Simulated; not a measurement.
Hf₃N₄

```
Hf N
1.0
     3.45240    0.00000    0.00000
    -1.72620    2.98987    0.00000
     0.00000    0.00000   24.53210
Hf N
9 12
Direct
  0.00000 0.00000 0.22228
  0.66667 0.33333 0.55561
  0.33333 0.66667 0.88895
  0.66667 0.33333 0.11105
  0.33333 0.66667 0.44439
  0.00000 0.00000 0.77772
  0.00000 0.00000 0.00000
  0.66667 0.33333 0.33333
  0.33333 0.66667 0.66667
  0.33333 0.66667 0.28835
  0.00000 0.00000 0.62168
  0.66667 0.33333 0.95501
  0.66667 0.33333 0.20094
  0.33333 0.66667 0.53427
  0.00000 0.00000 0.86761
  0.00000 0.00000 0.13239
  0.66667 0.33333 0.46573
  0.33333 0.66667 0.79906
  0.33333 0.66667 0.04499
  0.00000 0.00000 0.37832
  0.66667 0.33333 0.71165
```

Space group R-3m; a point of a scan over the structure, not its minimum; a structure from a database of computed crystals, not necessarily the ambient phase; not relaxed (largest force 0.5 eV/Å); computed pressure about −7 GPa in this cell; PAW files of the earlier set (soft_1).

Computed with DFT PBEsol, scalar-relativistic, plane waves, PAW.

Question: What will maps of the valence pseudo-density and electron localisation function show?

Answer: Hf–N (2.20 Å): ρ at the midpoint is about 0.6 e/Å³; the ELF peaks at about 0.85 in the valence shell of N, 0.7 Å from its nucleus, and is about 0.25 at the midpoint: no localised pair shows between them.

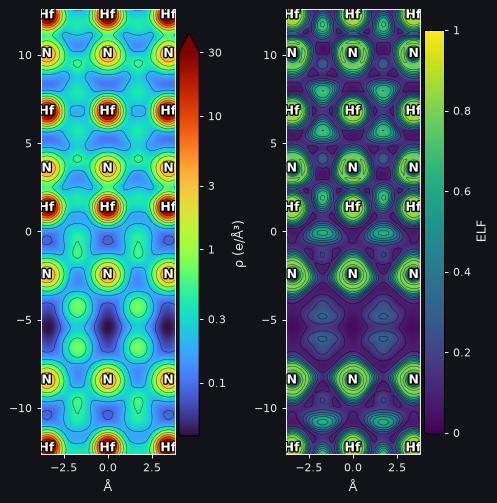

Computed valence pseudo-density and electron localisation function on the (100) plane of the conventional cell, in this order. 

In a PAW calculation such maps are meaningful between the atoms, not at the nuclei.

Run time: the PBEsol single point behind this (7 atoms in its input) took 55 s of wall time on 2 threads of Arm Neoverse N1, with a peak memory of 0.66 GiB. The command was `dft run input.yaml --threads 2 --pin off --max-ram 4096MiB --backend cpu --events-out ev --progress --plain --runs-dir out`. The host was shared with other jobs. The program was a development build.
